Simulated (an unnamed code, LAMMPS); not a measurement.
## Amorphous Hg33S25Se8 (66 atoms) in motion

Wanted: a short trajectory of amorphous Hg33S25Se8 (66 atoms) with its pair distributions.

Method: Kohn-Sham DFT, LDA, PAW (set soft_2), plane waves, in the unnamed code.

**1. The structure**

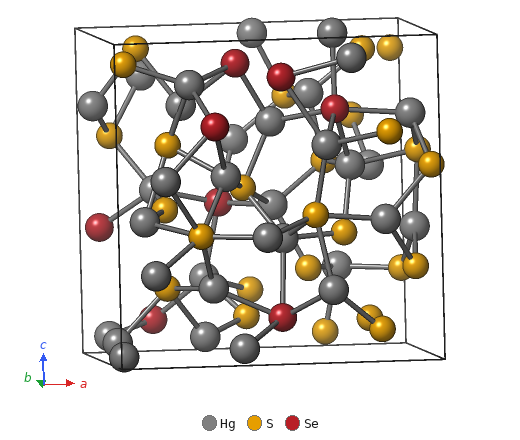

The cell as given, slightly off an axis (mercury grey, sulfur orange, selenium red). Bonds to atoms that aren't drawn are left out. Some periodic images of atoms are drawn too.

The cell holds 66 atoms: 33 Hg, 25 S and 8 Se. Its edges and angles: a = 12.034 Å, b = 12.034 Å, c = 12.034 Å, α = 90.0°, β = 90.0°, γ = 90.0°. 66 atoms (33 Hg, 25 S, 8 Se) placed at random at 7.67 g/cm³, melted at 2500 K for 10 ps at fixed volume with the Stillinger-Weber II-VI potential (Zhou et al., Phys. Rev. B 88, 085309 (2013)). Quenched from 2500 K to 500 K at 30 K/ps and fixed volume, held 5 ps, then minimised at fixed cell.

Limits known from the start: The quench rate of 30 K/ps is orders of magnitude faster than experiment, which tends to freeze in extra defects. The starting topology of bonds comes from the classical model. The Brillouin zone is sampled at Γ only, in a cell whose shortest periodic width is 12 Å. No spin–orbit coupling is included, so levels derived from the heavy atoms are approximate.

**2. The classical run that made the cell**

A classical potential supplies the starting structure, since it reaches far longer times than DFT.

This step: classical MD, Stillinger-Weber II-VI potential (Zhou et al., Phys. Rev. B 88, 085309 (2013)) (LAMMPS 22 Jul 2025 - Update 4).

Input file in.lmp:

```
# melt-quench of Hg33S25Se8
units metal
atom_style atomic
boundary p p p
region box block 0 12.0340 0 12.0340 0 12.0340
create_box 3 box
mass 1 200.5920   # Hg
mass 2 32.0600   # S
mass 3 78.9710   # Se
create_atoms 1 random 33 699039 NULL overlap 2.14 maxtry 2000
create_atoms 2 random 25 699046 NULL overlap 2.14 maxtry 2000
create_atoms 3 random 8 699053 NULL overlap 2.14 maxtry 2000
pair_style sw
pair_coeff * * CdTeZnSeHgS0.sw Hg S Se
neigh_modify delay 0 every 1 check yes
thermo_style custom step time temp pe press density
thermo_modify norm yes
timestep 0.001
thermo 100
min_style cg
minimize 1e-4 1e-4 200 2000
reset_timestep 0
velocity all create 2500 699040 mom yes dist gaussian
fix lim all nve/limit 0.05
fix lan all langevin 2500 2500 0.1 699041 zero yes
thermo 500
run 1000 post no
unfix lim
unfix lan
thermo 1666
fix md all nvt temp 2500 2500 0.1
run 10000 post no
unfix md
thermo 6666
fix md all nvt temp 2500 500 0.1
run 66667 post no
unfix md
thermo 2500
fix md all nvt temp 500 500 0.1
run 5000 post no
unfix md
thermo 100
min_style cg
minimize 0 1e-3 2000 20000
write_dump all custom glass.dump id type xs ys zs modify sort id
```

The run is started by

```
$ lmp -in in.lmp -log none -nocite
```

The program printed:

```text
LAMMPS (22 Jul 2025 - Update 4)
Created orthogonal box = (0 0 0) to (12.034 12.034 12.034)
Created 33 atoms
Created 25 atoms
Created 8 atoms
   Step          Time           Temp          PotEng         Press         Density
         0   0              0              0.54188634     415905.29      7.6730171
        54   0.054          0             -1.5691311     -3929.1341      7.6730171
Minimization stats:
  Stopping criterion = energy tolerance
  Energy initial, next-to-last, final =
     0.541886335498442  -1.56900066676213  -1.56913110925386
[... 36 lines left out ...]
   Step          Time           Temp          PotEng         Press         Density
     82667   82.667         500.129       -1.64869       -2663.9962      7.6730171
     82700   82.7           500.129       -1.7166655     -11943.983      7.6730171
     82800   82.8           500.129       -1.7216197     -9642.9539      7.6730171
     82884   82.884         500.129       -1.7238176     -7261.357       7.6730171
Minimization stats:
  Stopping criterion = force tolerance
  Energy initial, next-to-last, final =
      -1.6486900484041  -1.72381759831374   -1.7238175993608
  Force two-norm initial, final = 8.856995 0.00082748357
  Iterations, force evaluations = 217 433
```

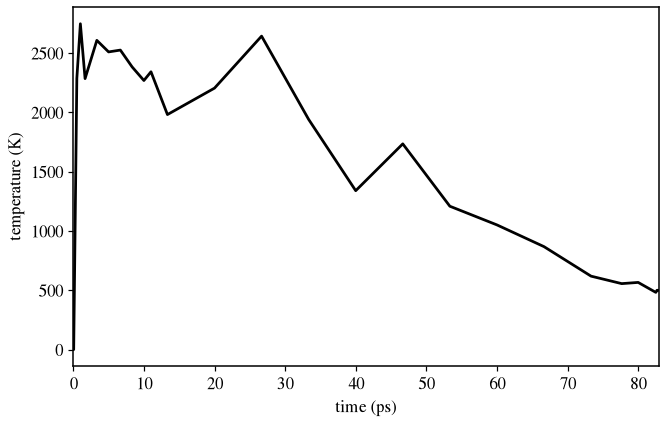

Temperature, plotted against time.

**3. Dynamics started at 600 K**

A Nosé–Hoover thermostat steers the temperature while disturbing the dynamics little. The time step is 2.0 fs.

Input file input.yaml:

```yaml
crystal:
  lattice:
    - [12.034, 0.0, 0.0]
    - [0.0, 12.034, 0.0]
    - [0.0, 0.0, 12.034]
  atoms:
    - { symbol: Hg, position: [0.98032, 0.53875, 0.38389] }
    - { symbol: Hg, position: [0.67744, 0.67329, 0.79565] }
    - { symbol: Hg, position: [0.55489, 0.6429, 0.45716] }
    - { symbol: Hg, position: [0.77004, 0.80949, 0.25405] }
    - { symbol: Hg, position: [0.20123, 0.73593, 0.50891] }
    - { symbol: Hg, position: [0.74083, 0.06024, 0.93331] }
    - { symbol: Hg, position: [0.94893, 0.31751, 0.745] }
    - { symbol: Hg, position: [0.11718, 0.29343, 0.43459] }
    - { symbol: Hg, position: [0.15256, 0.02563, 0.57105] }
    - { symbol: Hg, position: [0.52713, 0.83194, 0.9772] }
    - { symbol: Hg, position: [0.26536, 0.53129, 0.77722] }
    - { symbol: Hg, position: [0.32328, 0.53029, 0.06341] }
    - { symbol: Hg, position: [0.11547, 0.02084, 0.28233] }
    - { symbol: Hg, position: [0.04075, 0.43706, 0.05799] }
    - { symbol: Hg, position: [0.66611, 0.13186, 0.66429] }
    - { symbol: Hg, position: [0.18909, 0.9124, 0.85283] }
    - { symbol: Hg, position: [0.00715, 0.64798, 0.7777] }
    - { symbol: Hg, position: [0.4643, 0.02666, 0.39] }
    - { symbol: Hg, position: [0.01862, 0.09429, 0.03282] }
    - { symbol: Hg, position: [0.05464, 0.76307, 0.06232] }
    - { symbol: Hg, position: [0.71872, 0.35982, 0.9956] }
    - { symbol: Hg, position: [0.85034, 0.19241, 0.4272] }
    - { symbol: Hg, position: [0.67553, 0.12181, 0.21788] }
    - { symbol: Hg, position: [0.77872, 0.48504, 0.58114] }
    - { symbol: Hg, position: [0.39049, 0.07599, 0.04795] }
    - { symbol: Hg, position: [0.35831, 0.81242, 0.23072] }
    - { symbol: Hg, position: [0.53254, 0.4637, 0.7235] }
    - { symbol: Hg, position: [0.55022, 0.34434, 0.36918] }
    - { symbol: Hg, position: [0.47151, 0.92935, 0.64699] }
    - { symbol: Hg, position: [0.32134, 0.26256, 0.22606] }
    - { symbol: Hg, position: [0.36492, 0.2415, 0.56956] }
    - { symbol: Hg, position: [0.2591, 0.24585, 0.85511] }
    - { symbol: Hg, position: [0.87973, 0.84286, 0.55974] }
    - { symbol: S, position: [0.83265, 0.20094, 0.08883] }
    - { symbol: S, position: [0.84741, 0.67928, 0.92694] }
    - { symbol: S, position: [0.63046, 0.16167, 0.44807] }
    - { symbol: S, position: [0.83162, 0.50979, 0.10712] }
    - { symbol: S, position: [0.06, 0.27483, 0.92232] }
    - { symbol: S, position: [0.73537, 0.8711, 0.05058] }
    - { symbol: S, position: [0.65929, 0.62959, 0.26024] }
    - { symbol: S, position: [0.44182, 0.45808, 0.52214] }
    - { symbol: S, position: [0.19873, 0.43569, 0.22127] }
    - { symbol: S, position: [0.9556, 0.32899, 0.27266] }
    - { symbol: S, position: [0.2717, 0.13046, 0.39392] }
    - { symbol: S, position: [0.51756, 0.96801, 0.18071] }
    - { symbol: S, position: [0.63009, 0.88624, 0.77905] }
    - { symbol: S, position: [0.07762, 0.82554, 0.67519] }
    - { symbol: S, position: [0.20006, 0.35034, 0.6662] }
    - { symbol: S, position: [0.13759, 0.59556, 0.95282] }
    - { symbol: S, position: [0.20727, 0.52275, 0.45758] }
    - { symbol: S, position: [0.46953, 0.67549, 0.11603] }
    - { symbol: S, position: [0.96381, 0.92282, 0.91392] }
    - { symbol: S, position: [0.99107, 0.50261, 0.62228] }
    - { symbol: S, position: [0.95625, 0.70917, 0.24806] }
    - { symbol: S, position: [0.99308, 0.17302, 0.59207] }
    - { symbol: S, position: [0.7225, 0.69166, 0.58699] }
    - { symbol: S, position: [0.74823, 0.42834, 0.37789] }
    - { symbol: S, position: [0.84615, 0.0012, 0.70688] }
    - { symbol: Se, position: [0.31298, 0.05932, 0.73361] }
    - { symbol: Se, position: [0.40675, 0.80684, 0.46112] }
    - { symbol: Se, position: [0.7182, 0.33271, 0.76322] }
    - { symbol: Se, position: [0.21055, 0.93034, 0.09987] }
    - { symbol: Se, position: [0.53486, 0.28326, 0.12924] }
    - { symbol: Se, position: [0.42001, 0.39157, 0.9098] }
    - { symbol: Se, position: [0.53162, 0.14447, 0.87617] }
    - { symbol: Se, position: [0.04161, 0.84361, 0.39322] }
kpoints:
  mp_grid: { grid: [1, 1, 1] }
hamiltonian:
  xc: lda
scf:
  occupations: { method: fermi_dirac, width: 0.05 }
output:
  forces: true
  stress: true
md:
  timestep: 2.0
  n_steps: 47
  ensemble: nvt_nose_hoover
  temperature: 600
  initial_velocities: maxwell_boltzmann
  seed: 9797
```

The run is started by

```
$ dft run input.yaml --threads 4 --pin off --max-ram 8192MiB --backend cpu --events-out ev --progress --plain --runs-dir out
```

The program printed:

```text
Warning: md: disabling space-group detection — thermal motion breaks the input geometry's symmetry, so no spatial operation reduces the k-mesh or symmetrises the density; time reversal is kept, so that k and −k are solved as one point where they differ and the mesh holds both, and exact exchange and, on two spinor components, a DFT+U term hold to it where the run has them: [...]
Warning: output.stress: scf.convergence.dr2_threshold = 6.6e-8 eV (the default of an md: trajectory) is looser than the 6.6e-9 eV advised for a printed stress (1e-10 eV for each atom of the cell: 66). What an SCF threshold leaves in a stress goes as its square root, and in the free energy as the threshold itself, and one threshold admits the most on a small cell: [...]
Engine: dft, aarch64-unknown-linux-gnu
Pseudopotentials: kind: paw
Pseudopotential: Hg, paw, valence charge 20, recommended cutoff 420 eV (normal), Hg.paw
Pseudopotential: S, paw, valence charge 6, recommended cutoff 420 eV (normal), S.paw
Pseudopotential: Se, paw, valence charge 16, recommended cutoff 420 eV (normal), Se.paw
[... 3 lines on functional and potentials left out ...]
Crystal: 66 atoms, lattice volume = 1742.730 Å³
Basis set: ecut = 420 eV, 34049 PW (Γ)
Bands: 563, of which v1, the nominal top of the filled ones, is band 469 counted from 1 (468 counted from 0)
Symmetry: 1 space group operations
k-points: 1
[... 10 lines on functional and potentials left out ...]
Initial density: superposition of atomic densities (neutral atoms: chi_scale 0, normalization atom), corrected by the library's trained network
Initial wavefunctions: pseudopotential atomic-orbital guess
Functional: x = slater, c = lda
SCF iter   1: F=—  HF=-511029.724468 eV  |F-HF|=—  |Δ(HF+E_count)|=         —  Δρ=7.97e-3  dr2=3.18e0  ethr=1.77e-3  ⟨swp⟩=5.0  Hψ=1835  notcnv=0  defer=43
preconditioner: auto → LDOS  [metal: Δε(μ)=0.081 eV  Ē_g=9.598 eV  σ=0.050 eV  W_gap=0.38  n_scr=460 (ndim 8)  ℏωp=21.7 eV  f_vac=0.105  D(μ)=24.18/eV (n_scr^D=122)  β→1.0]
SCF iter   2: F=—  HF=-511029.467767 eV  |F-HF|=—  |Δ(HF+E_count)|=   2.57e-1  Δρ=4.60e-3  dr2=8.45e-1  ethr=3.40e-4  ⟨swp⟩=3.0  Hψ=969  notcnv=0  defer=65
SCF iter   3: F=—  HF=-511029.346796 eV  |F-HF|=—  |Δ(HF+E_count)|=   1.21e-1  Δρ=1.43e-3  dr2=1.11e-1  ethr=9.01e-5  ⟨swp⟩=2.0  Hψ=797  notcnv=0  defer=65
SCF iter   4: F=—  HF=-511029.333478 eV  |F-HF|=—  |Δ(HF+E_count)|=   1.33e-2  Δρ=4.83e-4  dr2=1.37e-2  ethr=1.19e-5  ⟨swp⟩=3.0  Hψ=1020  notcnv=0  defer=65
SCF iter   5: F=—  HF=-511029.332160 eV  |F-HF|=—  |Δ(HF+E_count)|=   1.32e-3  Δρ=2.24e-4  dr2=2.26e-3  ethr=1.46e-6  ⟨swp⟩=2.0  Hψ=596  notcnv=0  defer=65
SCF iter   6: F=—  HF=-511029.331832 eV  |F-HF|=—  |Δ(HF+E_count)|=   3.27e-4  Δρ=9.32e-5  dr2=3.90e-4  ethr=2.41e-7  ⟨swp⟩=2.0  Hψ=760  notcnv=0  defer=65
SCF iter   7: F=—  HF=-511029.331858 eV  |F-HF|=—  |Δ(HF+E_count)|=   2.55e-5  Δρ=3.94e-5  dr2=6.20e-5  ethr=4.16e-8  ⟨swp⟩=2.0  Hψ=761  notcnv=0  defer=65
SCF iter   8: F=—  HF=-511029.337706 eV  |F-HF|=—  |Δ(HF+E_count)|=   5.85e-3  Δρ=1.92e-5  dr2=1.60e-5  ethr=6.61e-9  ⟨swp⟩=2.0  Hψ=827  notcnv=0  defer=65
SCF iter   9: F=—  HF=-511029.337704 eV  |F-HF|=—  |Δ(HF+E_count)|=   1.90e-6  Δρ=9.03e-6  dr2=3.40e-6  ethr=1.71e-9  ⟨swp⟩=2.0  Hψ=796  notcnv=0  defer=65
SCF iter  10: F=—  HF=-511029.337703 eV  |F-HF|=—  |Δ(HF+E_count)|=   4.45e-7  Δρ=4.06e-6  dr2=6.83e-7  ethr=3.63e-10  ⟨swp⟩=2.0  Hψ=796  notcnv=0  defer=65
SCF iter  11: F=—  HF=-511029.337703 eV  |F-HF|=—  |Δ(HF+E_count)|=   7.77e-8  Δρ=1.96e-6  dr2=1.77e-7  ethr=7.28e-11  ⟨swp⟩=2.0  Hψ=801  notcnv=0  defer=65
SCF iter  12: F=-511029.337703 eV  HF=-511029.337703 eV  |F-HF|=3.85e-8  |Δ(HF+E_count)|=   1.90e-8  Δρ=9.98e-7  dr2=4.39e-8  ethr=7.04e-12  ⟨swp⟩=3.0  Hψ=1474  notcnv=0
SCF 1 converged in 12 iterations: F = -511029.337703 eV  dr2 = 4.39e-8
  greatest PAW one-centre occupation: 1.000 electrons in one spin orbital (limit 2), on the Hg atom at site 4 (counted from 0), in its partial waves of l = 0
md step     0: t =     0.00 fs  T =   600.0 K  F+E_penalty+E_count = -511029.33770333 eV  E_kin = 5.041140 eV  conserved = -511024.29656337 eV  P_inst = -4.4238 GPa  (12 SCF iters)
[...]
md step     1: t =     2.00 fs  T =   593.1 K  F+E_penalty+E_count = -511029.27958969 eV  E_kin = 4.983086 eV  conserved = -511024.29650953 eV  P_inst = -4.4373 GPa  (9 SCF iters)
[...]
md step     2: t =     4.00 fs  T =   587.6 K  F+E_penalty+E_count = -511029.23331084 eV  E_kin = 4.936903 eV  conserved = -511024.29646337 eV  P_inst = -4.4423 GPa  (9 SCF iters)
md step     3: t =     6.00 fs  T =   583.6 K  F+E_penalty+E_count = -511029.19951769 eV  E_kin = 4.903279 eV  conserved = -511024.29642438 eV  P_inst = -4.4390 GPa  (9 SCF iters)
md step     4: t =     8.00 fs  T =   581.2 K  F+E_penalty+E_count = -511029.17877258 eV  E_kin = 4.882801 eV  conserved = -511024.29639306 eV  P_inst = -4.4276 GPa  (9 SCF iters)
md step     5: t =    10.00 fs  T =   580.3 K  F+E_penalty+E_count = -511029.17154031 eV  E_kin = 4.875948 eV  conserved = -511024.29637006 eV  P_inst = -4.4082 GPa  (3 SCF iters)
[...]
md step    11: t =    22.00 fs  T =   610.5 K  F+E_penalty+E_count = -511029.42060418 eV  E_kin = 5.129208 eV  conserved = -511024.29651099 eV  P_inst = -4.1317 GPa  (4 SCF iters)
md step    12: t =    24.00 fs  T =   621.0 K  F+E_penalty+E_count = -511029.50829604 eV  E_kin = 5.217620 eV  conserved = -511024.29659744 eV  P_inst = -4.0591 GPa  (4 SCF iters)
md step    13: t =    26.00 fs  T =   632.8 K  F+E_penalty+E_count = -511029.60699083 eV  E_kin = 5.316883 eV  conserved = -511024.29670547 eV  P_inst = -3.9789 GPa  (3 SCF iters)
md step    14: t =    28.00 fs  T =   645.7 K  F+E_penalty+E_count = -511029.71523646 eV  E_kin = 5.425455 eV  conserved = -511024.29683481 eV  P_inst = -3.8911 GPa  (4 SCF iters)
md step    15: t =    30.00 fs  T =   659.6 K  F+E_penalty+E_count = -511029.83129089 eV  E_kin = 5.541492 eV  conserved = -511024.29698420 eV  P_inst = -3.7956 GPa  (3 SCF iters)
md step    16: t =    32.00 fs  T =   674.0 K  F+E_penalty+E_count = -511029.95313614 eV  E_kin = 5.662858 eV  conserved = -511024.29715224 eV  P_inst = -3.6923 GPa  (4 SCF iters)
md step    17: t =    34.00 fs  T =   688.8 K  F+E_penalty+E_count = -511030.07850486 eV  E_kin = 5.787154 eV  conserved = -511024.29733643 eV  P_inst = -3.5813 GPa  (3 SCF iters)
md step    18: t =    36.00 fs  T =   703.6 K  F+E_penalty+E_count = -511030.20492436 eV  E_kin = 5.911767 eV  conserved = -511024.29753379 eV  P_inst = -3.4627 GPa  (4 SCF iters)
md step    19: t =    38.00 fs  T =   718.2 K  F+E_penalty+E_count = -511030.32978298 eV  E_kin = 6.033938 eV  conserved = -511024.29773836 eV  P_inst = -3.3365 GPa  (3 SCF iters)
md step    20: t =    40.00 fs  T =   732.1 K  F+E_penalty+E_count = -511030.45042714 eV  E_kin = 6.150862 eV  conserved = -511024.29794163 eV  P_inst = -3.2029 GPa  (9 SCF iters)
md step    21: t =    42.00 fs  T =   745.0 K  F+E_penalty+E_count = -511030.56429544 eV  E_kin = 6.259831 eV  conserved = -511024.29813209 eV  P_inst = -3.0623 GPa  (4 SCF iters)
md step    22: t =    44.00 fs  T =   756.8 K  F+E_penalty+E_count = -511030.66909695 eV  E_kin = 6.358416 eV  conserved = -511024.29829402 eV  P_inst = -2.9150 GPa  (4 SCF iters)
md step    23: t =    46.00 fs  T =   767.1 K  F+E_penalty+E_count = -511030.76303578 eV  E_kin = 6.444695 eV  conserved = -511024.29841196 eV  P_inst = -2.7616 GPa  (4 SCF iters)
[...]
md step    40: t =    80.00 fs  T =   747.4 K  F+E_penalty+E_count = -511031.02388605 eV  E_kin = 6.279167 eV  conserved = -511024.29354687 eV  P_inst = -0.1540 GPa  (10 SCF iters)
md step    41: t =    82.00 fs  T =   744.9 K  F+E_penalty+E_count = -511031.04076078 eV  E_kin = 6.258653 eV  conserved = -511024.29016088 eV  P_inst = -0.0974 GPa  (4 SCF iters)
md step    42: t =    84.00 fs  T =   764.2 K  F+E_penalty+E_count = -511031.24815392 eV  E_kin = 6.420760 eV  conserved = -511024.29283686 eV  P_inst = -0.0976 GPa  (4 SCF iters)
md step    43: t =    86.00 fs  T =   800.6 K  F+E_penalty+E_count = -511031.60595236 eV  E_kin = 6.726353 eV  conserved = -511024.29934670 eV  P_inst = -0.1461 GPa  (5 SCF iters)
md step    44: t =    88.00 fs  T =   842.6 K  F+E_penalty+E_count = -511032.01439565 eV  E_kin = 7.079402 eV  conserved = -511024.30494221 eV  P_inst = -0.2228 GPa  (6 SCF iters)
md step    45: t =    90.00 fs  T =   879.6 K  F+E_penalty+E_count = -511032.38165395 eV  E_kin = 7.389957 eV  conserved = -511024.30727969 eV  P_inst = -0.3066 GPa  (5 SCF iters)
md step    46: t =    92.00 fs  T =   905.9 K  F+E_penalty+E_count = -511032.66143090 eV  E_kin = 7.611246 eV  conserved = -511024.30693840 eV  P_inst = -0.3829 GPa  (5 SCF iters)
[...]
md step    47: t =    94.00 fs  T =   920.9 K  F+E_penalty+E_count = -511032.84873157 eV  E_kin = 7.737297 eV  conserved = -511024.30538724 eV  P_inst = -0.4447 GPa  (10 SCF iters)
SCF converged after 10 iterations
Free energy (F): -511032.848732 eV
Harris-Foulkes:  -511032.848732 eV  (|F-HF|=4.74e-8)
Internal energy: -511032.688178 eV  (E = F + TS)
E sigma→0 (E₀):  -511032.768455 eV
Entropy (-TS):   -0.160554 eV (-2.433 meV/atom)
Fermi energy:    8.236877 eV
--- Per-component energies (eV) ---
  E_band       = -19988.173369
  E_kinetic    = 23514.909531
  E_local      = -143952.381676  (includes V_loc(G=0)·N_el)
  E_nonlocal   = -1293.233627
  E_hartree    = 63254.513882
  E_xc         = -10420.989491
  E_vxc        = -11575.398921  (∫ρ·V_xc dr)
  E_paw        = -347454.654551  (= ΣΔE_a)
  E_vpaw       = -13191.119497  (= ΣTr[D̂ρ^β])
  E_aug_tail   = 0.023144  (compensation charges beyond the density's cutoff)
  E_ewald      = -94721.455287
  E_core_change = 40.579897  (= ΣΔE_core)
  E_smearing   = -0.160554  (= −TS)
  E_closure    = 0.000000  (closes the sum)
  Σ components = -511032.848732   (vs F -511032.848732, Δ=0.00e0)
--- Forces (eV/Å), atoms counted from 1 ---
  atom   1  Hg    -0.22222158     0.51490298    -0.89137147
  atom   2  Hg    -0.27992642    -0.31428184    -1.08167827
  atom   3  Hg    -0.03829422     1.09027835     0.13972333
  atom   4  Hg     0.42985914    -0.42768213    -0.74080952
  atom   5  Hg     0.44211512     1.03197210     0.08372149
  atom   6  Hg     0.60127778    -0.68185624     0.09288832
  atom   7  Hg     0.68642728    -0.69051290    -0.03144050
  atom   8  Hg     1.16196983    -0.43253182     1.06077880
  atom   9  Hg    -0.51020468    -0.34804160     0.17507878
  atom  10  Hg    -0.69295085    -1.16142838     2.05667098
  atom  11  Hg     0.53806825    -0.03335538    -0.31032063
  atom  12  Hg     1.01149781     0.84873761    -0.57183459
  atom  13  Hg     0.03288746     0.06401076     0.46497773
  atom  14  Hg    -0.85388042    -0.20137886    -1.04711843
[...]
atom  65  Se    -0.74365980     0.65592400    -0.06689445
  atom  66  Se     0.88711364     0.75518868    -0.41749998
  max |Σ_I F_I| component: 3.77e-5 eV/Å
--- Stress (GPa, compression-positive) ---
       -0.529331      -0.419434       0.295629
       -0.419434      -0.880333       0.142855
        0.295629       0.142855      -1.368940
  P = ⅓ Tr σ = -0.9262 GPa (-9.262 kbar)
--- MD trajectory: 47 steps, t = 0.0 → 94.0 fs ---
  final state: T = 920.9 K   F+E_penalty+E_count = -511032.84873157 eV   E_kin = 7.737297 eV
  conserved energy: peak-to-peak 1.712e-2 eV (2.594e-4 eV/atom) over 94.0 fs
```

Wall time 17 min (4 threads of Arm Neoverse V2, shared host); peak memory 2.8 GiB; 67 min of CPU time.

The program notes that the SCF threshold is loose for the stress and it switched symmetry off.

(Part 1 of 3 ends here.)

[Logs are printed without paths, hosts, clocks, repeated set-up lines and the standing remarks that a program may print on its own settings, such as how far it seeks lower states.]

[Hosts, paths, dates, database ids (printed as entryN), source tags and the programs' standing remarks are cut or masked in the printed files.]
